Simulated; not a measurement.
# Quasi-harmonic free energies of TaC

TaC (space group Fm3̄m, No. 225). Phonons at six volumes (LDA) give the vibrational free energy that is added to the static energy. Triangles mark the minima; the curves are shifted so that they don't overlap.

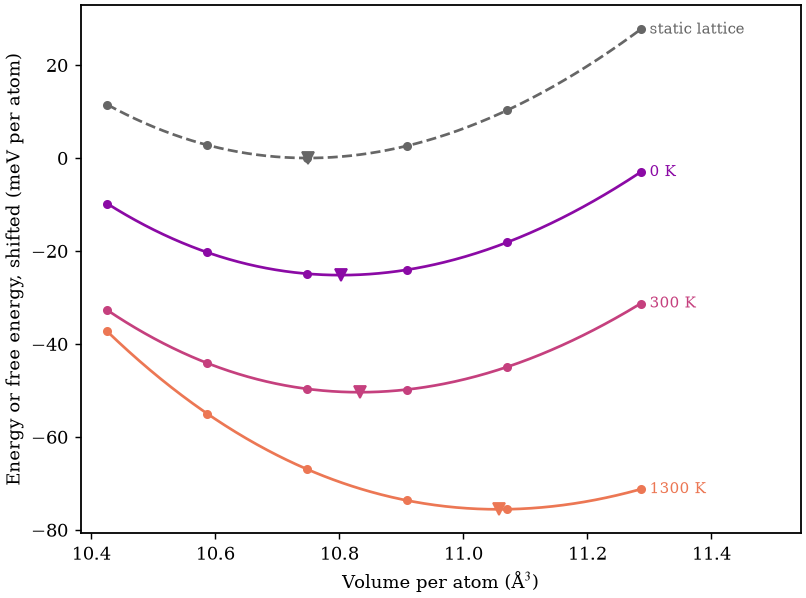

Zero-point vibrations alone move the best volume from 10.75 to 10.80 Å³ per atom, by 0.50 %. At 1300 K the minimum lies at 11.06 Å³, 2.4 % above that at 0 K. Where phonons soften on expansion, a larger volume gains entropy, and with temperature that outweighs the elastic cost.

Values given without a source come from calculations.

Measured cost: 2.3 min on 8 threads of Arm Neoverse V1, shared host (DFPT phonons, LDA, TaC, 2 atoms, k-mesh 16×16×16, cutoff 420 eV, q-mesh 4×4×4).
